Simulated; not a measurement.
# Second-order optical response of MgHClO (model structure)

Aim: the second-order susceptibility of MgHClO (model structure), which has no centre of inversion. The cell was made here by substitution or stacking, whether or not such a phase is known.

Calculated with an electronic-structure code; DFT, PBE, plane-wave PAW, default files, scalar-relativistic, independent-particle optical response without local fields.

### 1. Starting point

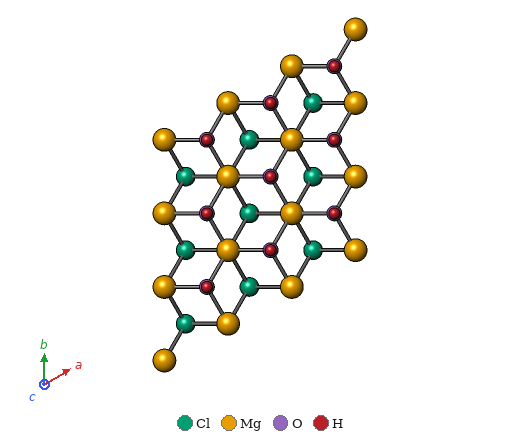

The cell as given, from above (chlorine teal, magnesium orange, oxygen purple, hydrogen red). 3×3×1 cells are drawn. Some periodic images of atoms are drawn too.

The cell holds 4 atoms: 1 Cl, 1 Mg, 1 O and 1 H. Its edges and angles: a = 3.636 Å, b = 3.636 Å, c = 30.635 Å, α = 90.0°, β = 90.0°, γ = 60.0°. All Cd replaced by Mg in a single layer of CdHClO. Vacuum lies along c. The height across the vacuum is the one that the program set for its solve, not the one typed.

### 2. Relaxation

The structure was built or cut out here, so it is relaxed before any spectrum is computed.

This step: DFT, PBE, plane-wave PAW, default files, scalar-relativistic, relaxation.

File input.yaml:

```yaml
crystal:
  lattice:
    - [3.63595172, 0.0, 0.0]
    - [1.81797586, 3.14882656, 0.0]
    - [0.0, 0.0, 19.44460935]
  atoms:
    - { symbol: Cl, position: [0.33333333, 0.33333333, 0.41212232] }
    - { symbol: Mg, position: [0.0, 0.0, 0.49804774] }
    - { symbol: O, position: [0.66666667, 0.66666667, 0.54048063] }
    - { symbol: H, position: [0.66666667, 0.66666667, 0.58787768] }
  periodic: [true, true, false]
kpoints:
  mp_grid: { grid: [8, 8, 1] }
scf:
  occupations: { method: fermi_dirac, width: 0.05 }
hamiltonian:
  xc: pbe
  pseudopotentials: { kind: paw }
output:
  forces: true
  stress: true
relax:
  f_tol: 0.02
  max_steps: 50
  cell: {}
```

Launch:

```console
> dft run input.yaml --threads 4 --pin off --max-ram 8192MiB --backend cpu --events-out ev --progress --plain --runs-dir out
```

Numbers of over 12 decimals in the logs are rounded to 6 here.

What it wrote:

```text
[...]
cell:  # Å, volume = 309.8263 Å³
    - [3.417314, -8.091206946996596e-18, 0]
    - [1.708657, 2.959481, 0]
    - [0, 0, 30.634989]
  atoms:
    - { symbol: Cl, position: [0.333333, 0.333333, 0.263640] }
    - { symbol: Mg, position: [4.666030891341369e-17, 1.1275702593849246e-16, 0.311604] }
    - { symbol: O, position: [0.666667, 0.666667, 0.343518] }
    - { symbol: H, position: [0.666667, 0.666667, 0.375131] }
[key lines of the parts left out:]
SCF converged after 7 iterations
Free energy (F): -3590.987320 eV
Fermi energy:    -4.515600 eV
P = ½ c Tr σ = -0.0164 N/m
```

Wall time 14 s (4 threads of Arm Neoverse V2, shared host); peak memory 0.52 GiB.

With the open boundary the program solves in a cell lengthened to 30.6 Å along the normal; volumes below are of that cell.

Step by step:

| step | energy less that of the first step (eV) | largest force component (eV/Å) | volume (Å³) |
| --- | --- | --- | --- |
| 1 | 0.0000 | 2.9408 | 350.74 |
| 2 | -0.3695 | 1.0470 | 330.79 |
| 3 | -0.4429 | 0.3338 | 323.92 |
| 4 | -0.4662 | 0.2643 | 314.38 |
| 5 | -0.4710 | 0.0979 | 310.50 |
| 6 | -0.4710 | 0.0178 | 310.99 |
| 7* | -0.4643 | 0.0137 | 310.99 |
| 8 | -0.4649 | 0.0047 | 309.83 |
| 9* | -0.4645 | 0.0046 | 309.83 |

Relaxation steps marked * repeat the geometry before them on a plane-wave basis chosen anew for their cell, so energy and pressure can jump there.

The run keeps the 6 symmetry operations that it works with, so distortions that break them were not tested.

| cell as run | before | after | change |
| --- | --- | --- | --- |
| a (Å) | 3.636 | 3.417 | -6.0 % |
| b (Å) | 3.636 | 3.417 | -6.0 % |

The atoms that moved most (Å, along periodic axes as changes of fractional coordinates times the final cell, across vacuum about the mean position):

| atom | dx | dy | dz | length |
| --- | --- | --- | --- | --- |
| Mg2 | 0.000 | 0.000 | -0.138 | 0.138 |
| Cl1 | 0.000 | 0.000 | 0.063 | 0.063 |
| H4 | 0.000 | 0.000 | 0.061 | 0.061 |
| O3 | 0.000 | 0.000 | 0.014 | 0.014 |

Final coordinates:

```xyz
4
Lattice="3.4173 0.0000 0.0000 1.7087 2.9595 0.0000 0.0000 0.0000 30.6350" Properties=species:S:1:pos:R:3
Cl    1.7087    0.9865    8.0766
Mg    0.0000    0.0000    9.5460
O     3.4173    1.9730   10.5237
H     3.4173    1.9730   11.4921
```

The relaxation ends with a largest force component of 0.0046 eV/Å.

### 3. Ground state and bands

First the ground state: is it a metal or has it a gap?

This step: DFT, PBE, plane-wave PAW, default files, scalar-relativistic, ground state.

File input.yaml:

```yaml
crystal:
  lattice:
    - [3.4173143825, 0.0, 0.0]
    - [1.7086571912, 2.959481068, 0.0]
    - [0.0, 0.0, 30.6349886327]
  atoms:
    - { symbol: Cl, position: [0.3333333333, 0.3333333333, 0.2636396766] }
    - { symbol: Mg, position: [0.0, 0.0, 0.311603802] }
    - { symbol: O, position: [0.6666666667, 0.6666666667, 0.3435177995] }
    - { symbol: H, position: [0.6666666667, 0.6666666667, 0.3751314104] }
  periodic: [true, true, false]
kpoints:
  mp_grid: { grid: [9, 9, 1] }
  band_path:
    path:
      - [0.0, 0.0, 0.0]
      - [0.0, -0.5, 0.0]
      - [0.33333333, -0.33333333, 0.0]
      - [0.0, 0.0, 0.0]
    npoints: 20
scf:
  occupations: { method: fermi_dirac, width: 0.05 }
  n_extra_bands: 8
hamiltonian:
  xc: pbe
  pseudopotentials: { kind: paw }
output:
  forces: true
  stress: true
  populations: true
  write_bands: true
```

What it wrote:

```text
[...]
Crystal: 4 atoms, lattice volume = 309.826 Å³
Basis set: ecut = 420 eV, 6079 PW (Γ), exchange–correlation on 48×48×432 points (8 copies of the dense FFT grid, shifted against one another)
Bands: 20, of which v1, the nominal top of the filled ones, is band 12 counted from 1 (11 counted from 0)
[...]
k-points: 12 of 81 (time reversal used)
[...]
SCF 1 converged in 7 iterations: F = -3590.987285 eV  dr2 = 1.51e-8
[...]
SCF converged after 7 iterations
Free energy (F): -3590.987285 eV
[...]
Fermi energy:    -4.513262 eV
[...]
```

It took 7.8 s on 4 threads; peak memory 0.59 GiB; 24 s of CPU time.

Read-outs, printed or worked out from the files:

```
free energy                  : -3590.9873 eV
Fermi energy                 : -4.513 eV
gap by band count            : 2.340 eV
electrons                    : 24
symmetry operations          : 6
gap on the k-mesh            : 2.340 eV
gap on the path              : 2.340 eV
least direct gap on the path : 2.340 eV
```

There is a gap, 2.34 eV on the path.

### 4. Spectrum

With the density converged, the vertical transitions are summed over the zone.

This step: DFT, PBE, plane-wave PAW, default files, scalar-relativistic, independent-particle optical response without local fields.

input.yaml, the sections that differ from step 3:

```yaml
kpoints:
  mp_grid: { grid: [9, 9, 1] }
scf:
  occupations: { method: fixed }
output:
  optics:
    e_range: [0, 12]
    de: 0.05
    sigma: 0.1
    nscf_kmesh: { grid: [18, 18, 1] }
    bands: { spectra_wanted_up_to: 12 }
# crystal, hamiltonian: as in step 3
```

What it wrote:

```text
[...]
Crystal: 4 atoms, lattice volume = 309.826 Å³
Basis set: ecut = 420 eV, 6079 PW (Γ)
Bands: 16, of which v1, the nominal top of the filled ones, is band 12 counted from 1 (11 counted from 0)
Symmetry: 6 space group operations
[...]
k-points: 12 of 81 (time reversal used)
[...]
SCF iter   1: F=—  HF=-3590.987614 eV  |F-HF|=—  |Δ(HF+E_count)|=         —  Δρ=1.30e-3  dr2=6.46e-3  ethr=1.77e-3  ⟨swp⟩=6.2  Hψ=975  notcnv=0  defer=23
[...]
SCF iter  10: F=-3590.987330 eV  HF=-3590.987330 eV  |F-HF|=1.50e-11  |Δ(HF+E_count)|=  1.96e-11  Δρ=4.12e-8  dr2=4.24e-12  ethr=1.00e-12  ⟨swp⟩=14.4  Hψ=1220  notcnv=0
SCF 1 converged in 10 iterations: F = -3590.987330 eV  dr2 = 4.24e-12
[...]
NSCF: frozen V_eff on 37 k-points
[...]
output.optics: what the bands over the 46 summed would add to eps1, eps2 and the energy-loss function is held between a lower and an upper bound (8 Lanczos steps). eps1, eps2 and their loss function (loss_summed_bands) are given on every row as the summed bands alone make them. Along an axis, on a row where the two bounds hold the loss function to about 1 % of the greater of itself and 0.5 % of |1/eps|, its cell (loss_completed) is given, with the completed eps1 and eps2 that it is formed of (a cell that is left empty reads nan in the table and null in the record). The two bounds hold it so along every axis on all 241 rows up to 12.000 eV. [rest of the remark cut]
SCF converged after 10 iterations
Free energy (F): -3590.987330 eV
[...]
Internal energy: -3590.987330 eV  (E = F + TS)
E sigma→0 (E₀):  -3590.987330 eV
Fermi energy:    -5.710816 eV
[...]
--- Band table (eV; the first three rows and the last of 12) ---
  k-point 0: bands = [... 8 lower, -7.5172, -7.5172, -5.7108, -5.7108, -3.3690 (-3.3690°), -1.9886, -1.1054, 0.0186]
  k-point 1: bands = [... 8 lower, -7.5608, -7.2948, -6.1746, -5.7949, -3.1313 (-3.1313°), -1.7680, -0.8618, 0.2799]
  k-point 2: bands = [... 8 lower, -7.6693, -7.2088, -7.0362, -5.9953, -2.4965 (-2.4965°), -1.1236, -0.1837, 0.9961]
  k-point 11: bands = [... 8 lower, -8.8438, -7.8107, -7.7803, -6.6553, 1.0611, 2.0534 (2.0534°), 2.3496, 3.0475]
  ° read free of the cell's end (the report's vacuum.weakly_bound_levels)
```

The job ended after 51 s (4 threads; peak memory 1.2 GiB).

Numbers from this step:

```
static polarisability along x                         : 0.8954 Å
onset (0.5 % absorbance, or the direct gap if higher) : 4.072 eV
strongest absorbance peak                             : 11.47 eV
peak absorbance                                       : 16.21 %
least direct gap on the mesh                          : 2.342 eV
bands summed                                          : 46
spectra valid up to                                   : 17.00 eV
program's estimate of the k-sum error in Im epsilon   : 0.07 %
electrons in the f-sum                                : 9.646
```

The absorbance of the free sheet, E ∥ x or y has structure finer than the step of the table below, so its rows give means over 0.5 eV, whole bins alone (the curve runs from 0 to 12 eV). Peaks (eV: height): 9.35: 13.4, 9.90: 12.7, 10.80: 11.6, 11.45: 16.2.

Table of absorbance of the free sheet, E ∥ x or y by photon energy; means over each step:

| photon energy (eV) | absorbance of the free sheet, E ∥ x or y (%) |
| --- | --- |
| 2.0 | 0.00132 |
| 2.5 | 0.119 |
| 3.0 | 0.0925 |
| 3.5 | 0.0761 |
| 4.0 | 0.382 |
| 4.5 | 0.772 |
| 5.0 | 0.662 |
| 5.5 | 0.671 |
| 6.0 | 0.830 |
| 6.5 | 1.19 |
| 7.0 | 1.53 |
| 7.5 | 2.39 |
| 8.0 | 3.53 |
| 8.5 | 8.66 |
| 9.0 | 10.8 |
| 9.5 | 11.7 |
| 10.0 | 11.6 |
| 10.5 | 9.26 |
| 11.0 | 10.0 |
| 11.5 | 14.5 |

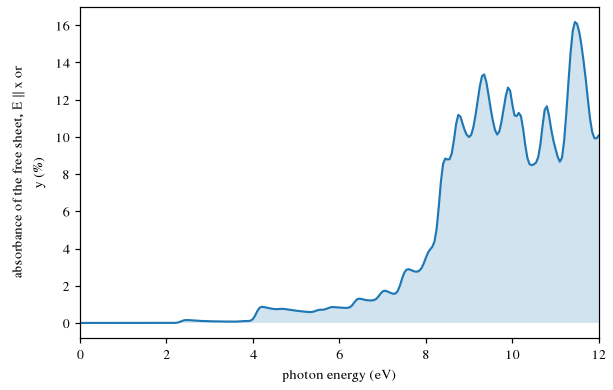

Absorbance of the free sheet, E ∥ x or y against photon energy.

### 5. Second-order susceptibility

Perturbation theory gives the static χ(2) as a third derivative of the energy, with local fields and without empty bands; it vanishes with a centre of inversion.

This step: DFT, PBE, plane-wave PAW, default files, scalar-relativistic, static second-order response by perturbation theory.

input.yaml, as its differences from that of step 4:

```diff
@@ -18,8 +18,3 @@
   pseudopotentials: { kind: paw }
-output:
-  optics:
-    e_range: [0, 12]
-    de: 0.05
-    sigma: 0.1
-    nscf_kmesh: { grid: [18, 18, 1] }
-    bands: { spectra_wanted_up_to: 12 }
+dielectric:
+  raman: true
```

What it wrote:

```text
[...]
Crystal: 4 atoms, lattice volume = 309.826 Å³
Basis set: ecut = 420 eV, 6079 PW (Γ), exchange–correlation on 48×48×432 points (8 copies of the dense FFT grid, shifted against one another)
Bands: 16, of which v1, the nominal top of the filled ones, is band 12 counted from 1 (11 counted from 0)
[...]
k-points: 25 of 81 (irreducible under 2 space group operations, time reversal used)
[...]
SCF 1 converged in 9 iterations: F = -3590.987285 eV  dr2 = 6.20e-11
[...]
DFPT response loops at Γ: preconditioner auto → none (the input reference at scf.mixing.eps_inf says where Resta's filter doesn't serve); β = 0.50; Broyden in place of MSR1
[...]
Bands: 13, of which v1, the nominal top of the filled ones, is band 12 counted from 1 (11 counted from 0)
k-points: 30 of 100 (irreducible under 2 space group operations, time reversal used)
[...]
SCF 1 converged in 7 iterations: F = -3590.986410 eV  dr2 = 2.05e-11
[...]
SCF converged after 9 iterations
Free energy (F): -3590.987285 eV
[...]
Fermi energy:    -5.710871 eV
[...]
ε∞ (high-frequency dielectric tensor):
[...]
α∞ (the layer's polarisability for a field applied outside it; Å, Gaussian; ε∞ is over the cell's 30.635 Å):
[...]
solved inside a basis spanned on kpoints, on 10×10×1 k-points: ε∞ is read to err by 1.7e-3, Z* by 1.1e-2 e (field_mesh: kpoints solves on kpoints); Z* is corrected for what the basis lacks
[...]
```

Elapsed: 3.4 min, on 4 threads; peak memory 1.7 GiB; 8.1 min of CPU time.

Numbers from this step:

- largest chi(2) component at low energy: 2.444 nm pm/V

Static second-order susceptibility; symmetry ties some of these components together, cell value times cell height. Chi2, by row:

| component | χ(2) (nm·pm/V) |
| --- | --- |
| xxy | -1.83 |
| xxz | -2.44 |
| yyy | 1.83 |
| yyz | -2.44 |
| zzz | -0.84 |

### 6. Results

| Property | Result |
| --- | --- |
| gap on the path | 2.34 eV |
| least direct gap on the path | 2.34 eV |
| static polarisability along x | 0.895 Å |
| onset (0.5 % absorbance, or the direct gap if higher) | 4.07 eV |
| strongest absorbance peak | 11.5 eV |
| peak absorbance | 16.2 % |
| largest chi(2) component at low energy (second-order susceptibility) | 2.44 nm pm/V |

The largest component at low energy is 2.44 nm pm/V. In the base spectrum excitons and phonon-assisted transitions are missing, and so are local fields; PBE gaps are as a rule too small, which pulls the onset down and the polarisability up. In the base run ε includes the program's bounded estimate of what the bands above those summed add. In the base run the cell is 30.6 Å high, and the in-plane polarisability is (ε − 1) times that height over 4π; a run in another cell uses its own height. Besides steps told in other documents, this task had 1 step that ran out of time; those not told in a step above aren't shown.

[Logs are printed without paths, hosts, clocks, repeated set-up lines and the standing remarks that a program may print on its own settings, such as how far it seeks lower states.]

[Hosts, paths, dates, database ids (printed as entryN), source tags and the programs' standing remarks are cut or masked in the printed files.]
